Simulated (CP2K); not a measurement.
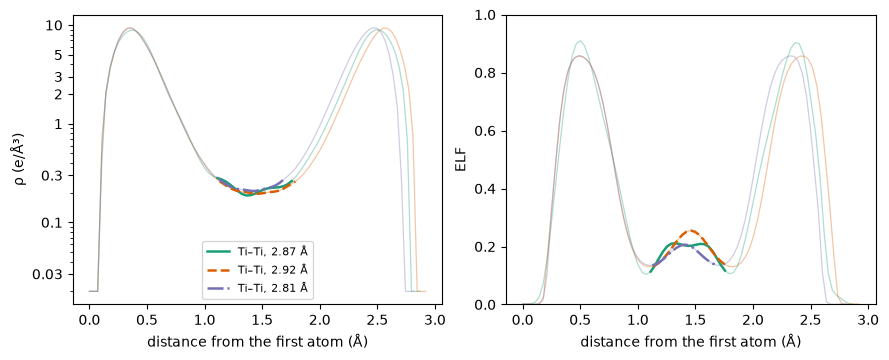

Figure 1: Ti. Valence charge density (pseudo) and electron localisation function along straight lines between neighbouring atoms. Thin, pale parts lie inside the atomic spheres.

Space group P-1; changed on purpose from its base cell (cell strained at random at fixed volume).

Level of theory: CP2K, Kohn-Sham DFT of a periodic cell, PBEsol, GTH-PBE with UZH-TZVP basis.

Core electrons are replaced by pseudopotentials, and the valence fields are smoothed inside the atomic spheres.

Compare the contacts.

Ti–Ti (2.87 Å): ρ at the midpoint is about 0.19 e/Å³; the ELF is about 0.20 at the midpoint; no localised pair shows between them.
Ti–Ti (2.92 Å): ρ at the midpoint is about 0.19 e/Å³; the ELF is about 0.25 at the midpoint (no localised pair shows between them).
Ti–Ti (2.81 Å): ρ is about 0.21 e/Å³ halfway; the ELF is about 0.20 at the midpoint; no shared electron pair shows on this line.

The PBEsol single point behind this took 2.8 min on one thread of Arm Neoverse V2. The command was `OMP_NUM_THREADS=1 cp2k.psmp -i ti_scf.inp -o ti_scf.out`. The host was shared with other jobs, which can slow a run.
